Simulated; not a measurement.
## Cr3Ni: geometry relaxation (part 1 of 3)

- system: Cr3Ni (4 atoms in the cell)
- method: DFT r2SCAN, scalar-relativistic, plane waves, PAW, spin-polarised

The structure derives from a Materials Project entry. It belongs to a series of runs on one base structure; here: structure listed in a database for this formula (Pm-3m, No. 221). Figures and captions count atoms from 1; the log counts them from 0 in places.

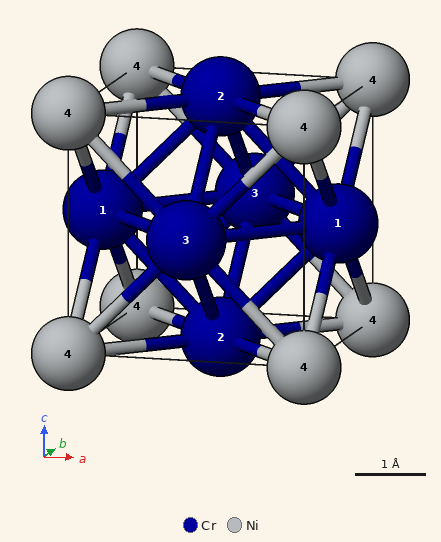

**Figure 1.** The input geometry (ball-and-stick view of the cell of the calculation, seen slightly off an axis; atoms are numbered from 1 in the order of the input). An atom can appear more than once, as a periodic image.

Input file
```yaml
crystal:
  lattice:
    - [3.5444896348, 0.0, 0.0]
    - [0.0, 3.5444896348, 0.0]
    - [0.0, 0.0, 3.5444896348]
  atoms:
    - { symbol: Cr, position: [0.0, 0.5, 0.5], spin: 0.22 }
    - { symbol: Cr, position: [0.5, 0.5, 0.0], spin: 0.22 }
    - { symbol: Cr, position: [0.5, 0.0, 0.5], spin: 0.22 }
    - { symbol: Ni, position: [0.0, 0.0, 0.0], spin: 0.3 }
basis:
  ecutwfc: 500
kpoints:
  mp_grid: { grid: [14, 14, 14] }
hamiltonian:
  xc: r2scan
scf:
  occupations: { method: gaussian, width: 0.1 }
output:
  forces: true
  stress: true
  eigenvalues: true
  populations: true
magnetization:
  spin_polarized: true
relax:
  adjacent_minimum: "off"
  f_tol: 0.01
  max_steps: 80
  cell: { stress_tol: 0.05 }
```

Command:
```bash
dft run input.yaml --threads 1 --pin off --max-ram 3072MiB --backend cpu --events-out ev --progress --plain --runs-dir out
```

Log
```
Engine: dft, aarch64-unknown-linux-gnu
Pseudopotentials: kind: paw
Pseudopotential: Cr, paw, valence charge 14, recommended cutoff 500 eV (meta_gga), Cr.paw
Pseudopotential: Ni, paw, valence charge 18, recommended cutoff 500 eV (meta_gga), Ni.paw
Functional definition: r2SCAN
  parameter k0 = 0.174
  parameter k1 = 0.065
  parameter a1 = 4.9479
  exchange = r2scan_x(k0 = k0, k1 = k1, a1 = a1)
  correlation = r2scan_c
Crystal: 4 atoms, lattice volume = 44.531 Å³
Basis set: ecut = 500 eV, 1141 PW (Γ), exchange–correlation on 108×108×108 points (64 copies of the dense FFT grid, shifted against one another)
Bands: 37, of which v1, the nominal top of the filled ones, is band 30 counted from 1 (29 counted from 0)
Symmetry: 48 space group operations
Space group: Pm-3m (ITA 221), of the structure as read, at distance tolerance 3.5e-5 Å
Magnetic group: BNS 221.92 (UNI 1594), of the structure as read, at distance tolerance 3.5e-5 Å
k-points: 120 of 2744
Non-local potential: Cr, projectors of the file, l = 0: 3, l = 1: 2, l = 2: 3, l = 3: 1
Non-local potential: Ni, projectors of the file, l = 0: 3, l = 1: 2, l = 2: 3, l = 3: 1
PAW form: soft (Blöchl's): semilocal exchange-correlation on the pseudo side does not see the compensation charge
PAW frozen core: Cr, regenerated for the run's functional (the file was generated under x = pbe(κ = 0.804, μ = 0.2195149727645171), c = pbe(β = 0.06672455060314922))
PAW frozen core: Ni, regenerated for the run's functional (the file was generated under x = pbe(κ = 0.804, μ = 0.2195149727645171), c = pbe(β = 0.06672455060314922))
PAW one-centre angular grid: Cr, 590 points (default); XC on 160 Gauss nodes
PAW one-centre angular grid: Ni, 590 points (default); XC on 160 Gauss nodes
Initial density: superposition of atomic densities (chi_scale 0.1, normalization cell)
Starting moments: Σ|m| = 0.96 μB on 4 of 4 sites
Initial wavefunctions: pseudopotential atomic-orbital guess
Functional: x = r2scan, c = r2scan; τ floored in thin density (d = 2e-4 eV/Å³)
SCF iter   1: F=—  HF=-15997.118970 eV  |F-HF|=—  |Δ(HF+E_count)|=         —  Δρ=1.19e-1 (↑1.19e-1 ↓1.10e-1)  dr2=2.18e1  dr2_τ=9.32e-2  dr2_m=2.15e-2  M=0.600 μB ∫|m|=0.612 μB  β_m=0.80  ethr=3.10e-3  ⟨swp⟩=3.8  Hψ=27030  notcnv=0
Mixer restart at iter 1: flushing history
preconditioner: auto → Kerker (q_TF=auto, 2.867 Å⁻¹)  [metal: Δε(μ)=0.000 eV  Ē_g=4.904 eV  σ=0.100 eV  W_gap=0.00  n_scr=18 (ndim 8)  ℏωp=29.4 eV  f_vac=0.000  D(μ)=2.87/eV (n_scr^D=26)]
spin=Collinear: Kerker preconditioning applied to the charge; magnetization (m = ρ↑ − ρ↓) channel mixes plain (no charge-response kernel on spin).
SCF iter   2: F=—  HF=-15992.243100 eV  |F-HF|=—  |Δ(HF+E_count)|=    4.88e0  Δρ=6.25e-2 (↑6.25e-2 ↓6.20e-2)  dr2=7.39e0  dr2_τ=4.85e-2  dr2_m=1.35e-3  M=0.571 μB ∫|m|=0.607 μB  β_m=0.50  ethr=3.10e-3  ⟨swp⟩=3.0  Hψ=19385  notcnv=0  defer=335  κ⁻¹=1.0e0(r=1)
SCF iter   3: F=—  HF=-15991.764220 eV  |F-HF|=—  |Δ(HF+E_count)|=   4.79e-1  Δρ=2.05e-2 (↑2.05e-2 ↓2.01e-2)  dr2=4.05e-1  dr2_τ=1.42e-2  dr2_m=1.36e-3  M=0.491 μB ∫|m|=0.569 μB  β_m=1.00  ethr=3.10e-3  ⟨swp⟩=3.0  Hψ=19414  notcnv=0  defer=314  κ⁻¹=3.7e-2(r=2)
SCF iter   4: F=—  HF=-15991.794519 eV  |F-HF|=—  |Δ(HF+E_count)|=   3.03e-2  Δρ=1.51e-2 (↑1.43e-2 ↓1.51e-2)  dr2=2.81e-1  dr2_τ=6.32e-3  dr2_m=6.01e-4  M=0.453 μB ∫|m|=0.527 μB  β_m=1.00  ethr=6.74e-4  ⟨swp⟩=3.2  Hψ=15301  notcnv=0  defer=318  κ⁻¹=4.9e-3(r=3)
SCF iter   5: F=—  HF=-15991.878756 eV  |F-HF|=—  |Δ(HF+E_count)|=         —  Δρ=7.84e-3 (↑4.86e-3 ↓7.84e-3)  dr2=3.45e-2  dr2_τ=1.00e-3  dr2_m=3.79e-3  M=0.283 μB ∫|m|=0.366 μB  β_m=1.00  ethr=4.69e-4  ⟨swp⟩=2.9  Hψ=14417  notcnv=0  defer=318
Mixer restart at iter 5: flushing history
SCF iter   6: F=—  HF=-15991.887079 eV  |F-HF|=—  |Δ(HF+E_count)|=   8.32e-3  Δρ=6.10e-3 (↑5.34e-3 ↓6.10e-3)  dr2=2.33e-2  dr2_τ=6.84e-4  dr2_m=7.14e-4  M=0.240 μB ∫|m|=0.319 μB  β_m=1.00  ethr=5.76e-5  ⟨swp⟩=1.1  Hψ=10610  notcnv=0  defer=311  κ⁻¹=1.0e0(r=1)
SCF iter   7: F=—  HF=-15991.902574 eV  |F-HF|=—  |Δ(HF+E_count)|=   1.55e-2  Δρ=4.63e-3 (↑4.34e-3 ↓4.63e-3)  dr2=1.50e-2  dr2_τ=4.13e-4  dr2_m=3.55e-4  M=0.218 μB ∫|m|=0.291 μB  β_m=1.00  ethr=3.88e-5  ⟨swp⟩=2.0  Hψ=10210  notcnv=0  defer=312  κ⁻¹=6.2e-2(r=2)
SCF iter   8: F=—  HF=-15991.928995 eV  |F-HF|=—  |Δ(HF+E_count)|=   2.64e-2  Δρ=2.28e-3 (↑2.28e-3 ↓1.45e-3)  dr2=5.85e-3  dr2_τ=1.39e-5  dr2_m=8.28e-5  M=0.158 μB ∫|m|=0.206 μB  β_m=1.00  ethr=2.49e-5  ⟨swp⟩=2.0  Hψ=16969  notcnv=0  defer=312  κ⁻¹=2.2e-3(r=3)
SCF iter   9: F=—  HF=-15991.929553 eV  |F-HF|=—  |Δ(HF+E_count)|=   5.58e-4  Δρ=1.49e-3 (↑1.49e-3 ↓9.95e-4)  dr2=2.62e-3  dr2_τ=7.08e-6  dr2_m=5.18e-5  M=0.159 μB ∫|m|=0.202 μB  β_m=1.00  ethr=9.75e-6  ⟨swp⟩=1.2  Hψ=9095  notcnv=0  defer=312  κ⁻¹=2.2e-3(r=4)
SCF iter  10: F=—  HF=-15991.930192 eV  |F-HF|=—  |Δ(HF+E_count)|=   6.39e-4  Δρ=5.58e-4 (↑5.58e-4 ↓4.33e-4)  dr2=9.82e-5  dr2_τ=1.94e-6  dr2_m=7.21e-5  M=0.146 μB ∫|m|=0.182 μB  β_m=1.00  ethr=4.36e-6  ⟨swp⟩=2.0  Hψ=12200  notcnv=0  defer=312  κ⁻¹=4.5e-4(r=5)
SCF iter  11: F=—  HF=-15991.930472 eV  |F-HF|=—  |Δ(HF+E_count)|=   2.80e-4  Δρ=7.92e-4 (↑2.79e-4 ↓7.92e-4)  dr2=3.00e-4  dr2_τ=5.79e-7  dr2_m=4.79e-5  M=0.124 μB ∫|m|=0.155 μB  β_m=1.00  ethr=1.64e-7  ⟨swp⟩=2.1  Hψ=16255  notcnv=0  defer=313  κ⁻¹=9.8e-5(r=6)
SCF iter  12: F=—  HF=-15991.930513 eV  |F-HF|=—  |Δ(HF+E_count)|=   4.15e-5  Δρ=4.49e-4 (↑1.39e-4 ↓4.49e-4)  dr2=5.80e-5  dr2_τ=1.64e-7  dr2_m=2.63e-5  M=0.116 μB ∫|m|=0.145 μB  β_m=1.00  ethr=1.64e-7  ⟨swp⟩=2.0  Hψ=12248  notcnv=0  defer=312  κ⁻¹=4.2e-5(r=7)
SCF iter  13: F=—  HF=-15991.930628 eV  |F-HF|=—  |Δ(HF+E_count)|=   1.14e-4  Δρ=2.17e-4 (↑2.17e-4 ↓1.78e-4)  dr2=6.68e-7  dr2_τ=7.29e-8  dr2_m=1.57e-5  M=0.102 μB ∫|m|=0.128 μB  β_m=1.00  ethr=9.67e-8  ⟨swp⟩=2.0  Hψ=15593  notcnv=0  defer=312  κ⁻¹=2.1e-6(r=8)
SCF iter  14: F=—  HF=-15991.930643 eV  |F-HF|=—  |Δ(HF+E_count)|=   1.57e-5  Δρ=2.06e-4 (↑2.06e-4 ↓1.85e-4)  dr2=5.46e-7  dr2_τ=7.50e-8  dr2_m=1.54e-5  M=0.101 μB ∫|m|=0.126 μB  β_m=1.00  ethr=1.11e-9  ⟨swp⟩=2.0  Hψ=16077  notcnv=0  defer=312  κ⁻¹=2.3e-7(r=8)
SCF iter  15: F=—  HF=-15991.930740 eV  |F-HF|=—  |Δ(HF+E_count)|=   9.71e-5  Δρ=3.58e-4 (↑3.58e-4 ↓1.05e-4)  dr2=6.51e-5  dr2_τ=1.30e-7  dr2_m=9.37e-6  M=0.085 μB ∫|m|=0.105 μB  β_m=1.00  ethr=9.09e-10  ⟨swp⟩=3.0  Hψ=19654  notcnv=0  defer=312  κ⁻¹=1.7e-7(r=8)
SCF iter  16: F=—  HF=-15991.930837 eV  |F-HF|=—  |Δ(HF+E_count)|=   9.62e-5  Δρ=1.31e-4 (↑1.31e-4 ↓1.05e-4)  dr2=7.59e-7  dr2_τ=3.73e-8  dr2_m=5.55e-6  M=0.065 μB ∫|m|=0.081 μB  β_m=1.00  ethr=9.09e-10  ⟨swp⟩=3.0  Hψ=19778  notcnv=0  defer=312  κ⁻¹=5.8e-7(r=8)
SCF iter  17: F=—  HF=-15991.930867 eV  |F-HF|=—  |Δ(HF+E_count)|=   3.07e-5  Δρ=9.50e-5 (↑9.50e-5 ↓6.82e-5)  dr2=1.18e-6  dr2_τ=1.31e-8  dr2_m=2.57e-6  M=0.052 μB ∫|m|=0.065 μB  β_m=1.00  ethr=9.09e-10  ⟨swp⟩=3.0  Hψ=19329  notcnv=0  defer=312  κ⁻¹=9.5e-7(r=8)
SCF iter  18: F=—  HF=-15991.930881 eV  |F-HF|=—  |Δ(HF+E_count)|=   1.38e-5  Δρ=9.56e-5 (↑9.56e-5 ↓4.33e-5)  dr2=2.58e-6  dr2_τ=1.23e-8  dr2_m=1.63e-6  M=0.046 μB ∫|m|=0.057 μB  β_m=1.00  ethr=9.09e-10  ⟨swp⟩=3.0  Hψ=18059  notcnv=0  defer=312  κ⁻¹=2.2e-6(r=8)
SCF iter  19: F=—  HF=-15991.930907 eV  |F-HF|=—  |Δ(HF+E_count)|=   2.58e-5  Δρ=6.24e-5 (↑6.24e-5 ↓4.91e-5)  dr2=3.30e-7  dr2_τ=7.81e-9  dr2_m=1.20e-6  M=0.034 μB ∫|m|=0.042 μB  β_m=1.00  ethr=9.09e-10  ⟨swp⟩=3.0  Hψ=19233  notcnv=0  defer=312  κ⁻¹=4.0e-6(r=8)
SCF iter  20: F=—  HF=-15991.930912 eV  |F-HF|=—  |Δ(HF+E_count)|=   5.39e-6  Δρ=2.30e-5 (↑2.30e-5 ↓1.33e-5)  dr2=3.00e-7  dr2_τ=3.78e-9  dr2_m=6.24e-8  M=-0.021 μB ∫|m|=0.026 μB  β_m=1.00  ethr=5.49e-10  ⟨swp⟩=4.0  Hψ=25402  notcnv=0  defer=312  κ⁻¹=6.2e-6(r=8)
SCF iter  21: F=—  HF=-15991.930921 eV  |F-HF|=—  |Δ(HF+E_count)|=   9.15e-6  Δρ=4.77e-5 (↑4.77e-5 ↓3.50e-5)  dr2=1.56e-7  dr2_τ=4.78e-9  dr2_m=6.67e-7  M=-0.020 μB ∫|m|=0.024 μB  β_m=1.00  ethr=5.00e-10  ⟨swp⟩=2.1  Hψ=16329  notcnv=0  defer=312  κ⁻¹=1.4e-5(r=8)
SCF iter  22: F=—  HF=-15991.930927 eV  |F-HF|=—  |Δ(HF+E_count)|=   5.88e-6  Δρ=1.99e-5 (↑9.83e-6 ↓1.99e-5)  dr2=5.90e-8  dr2_τ=6.19e-10  dr2_m=8.12e-8  M=0.008 μB ∫|m|=0.010 μB  β_m=1.00  ethr=2.60e-10  ⟨swp⟩=3.6  Hψ=23830  notcnv=0  defer=312  κ⁻¹=6.3e-6(r=8)
SCF iter  23: F=—  HF=-15991.930928 eV  |F-HF|=—  |Δ(HF+E_count)|=   8.11e-7  Δρ=8.78e-6 (↑4.71e-6 ↓8.78e-6)  dr2=1.27e-8  dr2_τ=1.95e-10  dr2_m=1.45e-8  M=0.004 μB ∫|m|=0.005 μB  β_m=1.00  ethr=9.84e-11  ⟨swp⟩=3.0  Hψ=19352  notcnv=0  defer=311  κ⁻¹=1.8e-6(r=8)
SCF iter  24: F=—  HF=-15991.930928 eV  |F-HF|=—  |Δ(HF+E_count)|=   2.19e-7  Δρ=2.65e-6 (↑1.92e-6 ↓2.65e-6)  dr2=3.89e-9  dr2_τ=4.71e-11  dr2_m=2.01e-10  M=0.001 μB ∫|m|=0.002 μB  β_m=1.00  ethr=2.12e-11  ⟨swp⟩=3.0  Hψ=19465  notcnv=0  defer=311  κ⁻¹=1.2e-5(r=8)
SCF iter  25: F=—  HF=-15991.930928 eV  |F-HF|=—  |Δ(HF+E_count)|=   4.18e-8  Δρ=7.00e-6 (↑7.00e-6 ↓6.66e-6)  dr2=6.88e-8  dr2_τ=1.32e-10  dr2_m=1.21e-9  M=-0.001 μB ∫|m|=0.001 μB  β_m=0.30  ethr=6.48e-12  ⟨swp⟩=7.2  Hψ=39025  notcnv=0  κ⁻¹=3.8e-6(r=8)
SCF iter  26: F=—  HF=-15991.930928 eV  |F-HF|=—  |Δ(HF+E_count)|=   1.53e-9  Δρ=2.56e-6 (↑2.02e-6 ↓2.56e-6)  dr2=2.75e-9  dr2_τ=3.96e-11  dr2_m=1.38e-9  M=-0.000 μB ∫|m|=0.000 μB  β_m=1.00  ethr=6.48e-12  ⟨swp⟩=3.4  Hψ=24412  notcnv=0  κ⁻¹=8.3e-6(r=8)
SCF iter  27: F=-15991.930928 eV  HF=-15991.930928 eV  |F-HF|=3.69e-10  |Δ(HF+E_count)|=   2.48e-9  Δρ=1.07e-6 (↑1.07e-6 ↓6.03e-7)  dr2=7.96e-10  dr2_τ=5.04e-12  dr2_m=5.70e-11  M=0.000 μB ∫|m|=0.000 μB  ethr=4.58e-12  ⟨swp⟩=3.1  Hψ=24194  notcnv=0
WARN: the starting moments were not kept: the SCF closed with an absolute magnetisation of 1.8e-4 μB, where they sum to 0.96 μB in size (4 sites). That is at most 0.1 of that sum. Measured as dr2_m measures the in/out step, that magnetisation stands 2.2e-8 eV from none, at or under the dr2_threshold of 1.0e-7 eV: it is no larger than a step whose dr2_m would equal this threshold. The system may hold no moment; this SCF shows only that its start led to no more than that. To try another start: raise the starting moments (crystal.atoms[].spin, magnetization.per_species, magnetization.initial_magnetization, or on a non-collinear deck that types none of these the spinor_matrix: blocks that start its atoms; where the total moment is fixed, keep their sum and leave initial_magnetization as it is; typed ones take the place of any that the run laid by itself, positive ones on a crystal's lanthanoids without a Hubbard term where scf.initial_density.shell_occupations: [] is typed) or, if the notice of its spin-set hold's release reads "site moments contracting" or "site moments show no strong build", lengthen the hold (scf.mixing.spin_hold: { on: { confirm: 4 } }). Each may lead to a state that holds a moment. A second SCF, from the converged charge density, with the starting moments and any scf.initial_density.shell_occupations laid on it anew, would have followed, and was not run: the deck does not ask for one (magnetization.retry_lost_moments is false, the default). To let it run, set magnetization.retry_lost_moments: true and run the deck again, where that key's refused combinations let it; where memory then withholds it, that run's warning says so.
SCF 1 converged in 27 iterations: F = -15991.930928 eV  dr2 = 7.96e-10
  greatest PAW one-centre occupation: 1.000 electrons in one spin orbital (limit 2), on the Ni atom at site 3 (counted from 0), in its partial waves of l = 1
relax step   1: F+E_penalty+E_count = -15991.93092835 eV  Δ(F+E_penalty+E_count) = +0.000e0 eV  max|allowed force component| = 2.982e-28 eV/Å  Δτ_max = 0.0000 Å  P = -0.538 GPa  Ω = 44.531 Å³  (27 SCF iters, dr2 threshold 1.00e-7 eV, accepted)
Crystal: 4 atoms, lattice volume = 44.464 Å³
Initial density: handed on by an earlier stage of this run
Starting moments: Σ|m| = 0.96 μB on 4 of 4 sites; this step starts from the density that it was given
Initial wavefunctions: those handed on with the density
iter 1 solved again at ethr=1.21e-7 eV; its pass at ethr=3.10e-3 eV (dr2=7.29e-5 eV) is discarded
```

The r2SCAN cell relaxation behind this (4 atoms in its input) took 6.3 min on one thread of Arm Neoverse V1, with a peak memory of 0.72 GiB. The host was shared, so the time is rough. The program was a development build.
